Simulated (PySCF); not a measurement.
# CSe (SMILES [C][Se]) at B3LYP/6-31G(d) (spherical functions)

What is the vertical singlet–triplet gap of CSe at B3LYP/6-31G* (spherical functions)? The job is set up through a Python script.

Program for the calculation: PySCF 2.14.0.

4 further runs of the same task are left out: 4 set aside as unsound or not needed.

## Step 1: Starting point

CSe: 2 atoms, total charge 0, spin state singlet. As SMILES, `[C][Se]`. Geometry: relaxed at PBE0-D4/def2-TZVP.

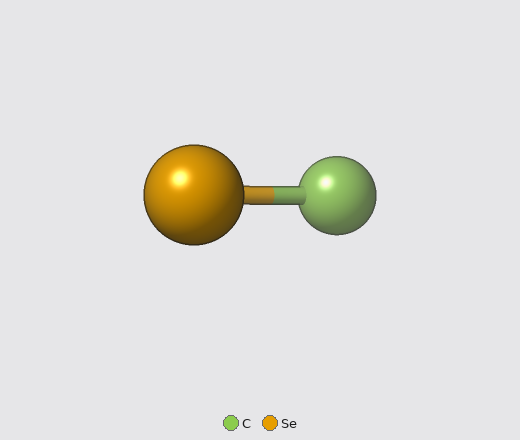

Viewed from a chosen angle; carbon green, selenium amber.

## Step 2: A single-point energy at B3LYP/6-31G(d) (spherical functions)

File calc.py:

```python
from pyscf import gto, dft

mol = gto.Mole()
mol.atom = 'C 0.000000 0.000000 -0.008520; Se -0.000000 -0.000000 1.662780'
mol.max_memory = 1860
mol.charge = 0
mol.verbose = 4
mol.basis = '6-31g*'
mol.build()

mf = dft.RKS(mol, xc='b3lyp')
mf.conv_tol = 1e-10
mf.grids.level = 5
mf.kernel()
if not mf.converged:
    mf = mf.newton().run(mf.mo_coeff, mf.mo_occ)

e_tot = mf.e_tot
print('Final energy', e_tot)
```

Launch:

```
$ OMP_NUM_THREADS=1 python calc.py
```

The program printed:

```text
PySCF version 2.14.0

[INPUT] num. atoms = 2
[INPUT] num. electrons = 40
[INPUT] charge = 0
[INPUT] spin (= nelec alpha-beta = 2S) = 0
[INPUT] symmetry False subgroup None
[INPUT] Mole.unit = angstrom
[INPUT] Symbol           X                Y                Z      unit          X                Y                Z       unit  Magmom
[INPUT]  1 C      0.000000000000   0.000000000000  -0.008520000000 AA    0.000000000000   0.000000000000  -0.016100466581 Bohr   0.0
[INPUT]  2 Se     0.000000000000   0.000000000000   1.662780000000 AA    0.000000000000   0.000000000000   3.142198805404 Bohr   0.0

nuclear repulsion = 64.5917256193861
number of shells = 18
number of NR pGTOs = 122
number of NR cGTOs = 46
basis = 6-31g*
ecp = {}

******** <class 'pyscf.dft.rks.RKS'> ********
method = RKS
initial guess = minao
damping factor = 0
level_shift factor = 0
DIIS = <class 'pyscf.scf.diis.CDIIS'>
diis_start_cycle = 1
diis_space = 8
diis_damp = 0
SCF conv_tol = 1e-10
SCF conv_tol_grad = None
SCF max_cycles = 50
direct_scf = True
direct_scf_tol = 1e-13
XC library pyscf.dft.libxc version 7.0.0
    S. Lehtola, C. Steigemann, M. J.T. Oliveira, and M. A.L. Marques.,  SoftwareX 7, 1–5 (2018)
XC functionals = b3lyp
    P. J. Stephens, F. J. Devlin, C. F. Chabalowski, and M. J. Frisch.,  J. Phys. Chem. 98, 11623 (1994)
radial grids:
    Treutler-Ahlrichs [JCP 102, 346 (1995); DOI:10.1063/1.469408] (M4) radial grids

becke partition: Becke, JCP 88, 2547 (1988); DOI:10.1063/1.454033
pruning grids: <function nwchem_prune>
grids dens level: 5
symmetrized grids: False
atomic radii adjust function: <function treutler_atomic_radii_adjust>
small_rho_cutoff = 0
Set gradient conv threshold to 1e-05
Initial guess from minao.
tot grids = 87720
init E= -2438.52924433074
  HOMO = -0.29294241845194  LUMO = -0.120303995285592  gap/eV = 4.69773
cycle= 1 E= -2439.28803970384  delta_E= -0.759  |g|= 0.142  |ddm|= 1.86
  HOMO = -0.296650725418362  LUMO = -0.0896598475119356  gap/eV = 5.63251
cycle= 2 E= -2439.28944139517  delta_E= -0.0014  |g|= 0.0924  |ddm|= 0.0968
  HOMO = -0.296205412838765  LUMO = -0.0881966473147098  gap/eV = 5.66021
cycle= 3 E= -2439.28993081824  delta_E= -0.000489  |g|= 0.0107  |ddm|= 0.0334
  HOMO = -0.296943785319962  LUMO = -0.0885473303123447  gap/eV = 5.67076
cycle= 4 E= -2439.28991826219  delta_E= 1.26e-05  |g|= 0.00961  |ddm|= 0.017
  HOMO = -0.297785853629316  LUMO = -0.0890562485685721  gap/eV = 5.67982
cycle= 5 E= -2439.28994564923  delta_E= -2.74e-05  |g|= 0.00202  |ddm|= 0.0112
  HOMO = -0.297559061644822  LUMO = -0.0888250865391528  gap/eV = 5.67994
cycle= 6 E= -2439.28994704648  delta_E= -1.4e-06  |g|= 0.000224  |ddm|= 0.00209
  HOMO = -0.297567984684831  LUMO = -0.0888469573920365  gap/eV = 5.67959
cycle= 7 E= -2439.28994706354  delta_E= -1.71e-08  |g|= 2.79e-05  |ddm|= 0.000349
  HOMO = -0.297567756022395  LUMO = -0.0888456425698528  gap/eV = 5.67962
cycle= 8 E= -2439.2899470638  delta_E= -2.6e-10  |g|= 3.98e-06  |ddm|= 5.39e-05
  HOMO = -0.297568788167472  LUMO = -0.0888465069247873  gap/eV = 5.67962
cycle= 9 E= -2439.28994706381  delta_E= -9.09e-12  |g|= 1.18e-06  |ddm|= 4.74e-06
  HOMO = -0.297568970354417  LUMO = -0.0888465677758748  gap/eV = 5.67963
Extra cycle  E= -2439.2899470638  delta_E= 6.82e-12  |g|= 3.69e-06  |ddm|= 5.03e-06
converged SCF energy = -2439.2899470638
Final energy -2439.289947063799
```

It took 3 s on 1 thread of Arm Neoverse V2, shared host; peak memory 0.25 GiB.

## Step 3: The triplet at the same level

File input.xyz:

```xyz
2

C      0.000000     0.000000    -0.008520
Se     0.000000     0.000000     1.662780
```

File input.py:

```python
from pyscf import gto, dft

mol = gto.M(
    atom='input.xyz',
    max_memory=1860,
    verbose=3,
    spin=2,
    basis='6-31g*',
)

mf = dft.UKS(mol)
mf.xc = 'b3lyp'
mf.grids.level = 5
mf.conv_tol = 1e-10
mf.kernel()
if not mf.converged:
    mf = mf.newton().run(mf.mo_coeff, mf.mo_occ)

etot = mf.e_tot
print('E(%s) = %.9f' % ('B3LYP', etot))
```

Launch:

```
$ OMP_NUM_THREADS=1 python input.py
```

The program printed:

```text
WARN: HOMO -0.12030399528558 >= LUMO -0.292942418451935

WARN: HOMO -0.187133777186358 >= LUMO -0.222853808203205

WARN: HOMO -0.175269734663225 >= LUMO -0.192014807042597

WARN: HOMO -0.180337170804446 >= LUMO -0.199300822642473

WARN: HOMO -0.181547905248412 >= LUMO -0.19532859624876

WARN: HOMO -0.181392648577972 >= LUMO -0.194403015555738

WARN: HOMO -0.18152692771432 >= LUMO -0.194045072162903

WARN: HOMO -0.181292801802774 >= LUMO -0.193639670841272

WARN: HOMO -0.181387246490361 >= LUMO -0.193692875273192

WARN: HOMO -0.181368696847889 >= LUMO -0.193669775520128

WARN: HOMO -0.181369894204426 >= LUMO -0.19367100364721

WARN: HOMO -0.181369426976813 >= LUMO -0.193670350372932

WARN: HOMO -0.181369521561391 >= LUMO -0.193670483011023

converged SCF energy = -2439.18182357092  <S^2> = 2.0289645  2S+1 = 3.0192479
E(B3LYP) = -2439.181823571
```

Wall time 6 s (1 thread of Arm Neoverse V2, shared host); peak memory 0.26 GiB.

## Step 4: Outcome

At B3LYP/6-31G* (spherical functions):

| quantity | value |
| --- | --- |
| singlet: total energy | -2439.28995 Eh |
| singlet: dipole moment | 1.78 D |
| singlet: HOMO energy | -8.10 eV |
| singlet: LUMO energy | -2.42 eV |
| singlet: HOMO–LUMO gap | 5.68 eV |
| triplet: total energy | -2439.18182 Eh |
| triplet: dipole moment | 0.20 D |
| triplet: HOMO energy (highest over α and β) | -4.94 eV |
| triplet: ⟨S²⟩ | 2.029 |
| vertical energy of the triplet above the singlet | 2.942 eV |

**Reading.** At this shape the triplet lies 2.94 eV (68 kcal/mol) above the singlet.
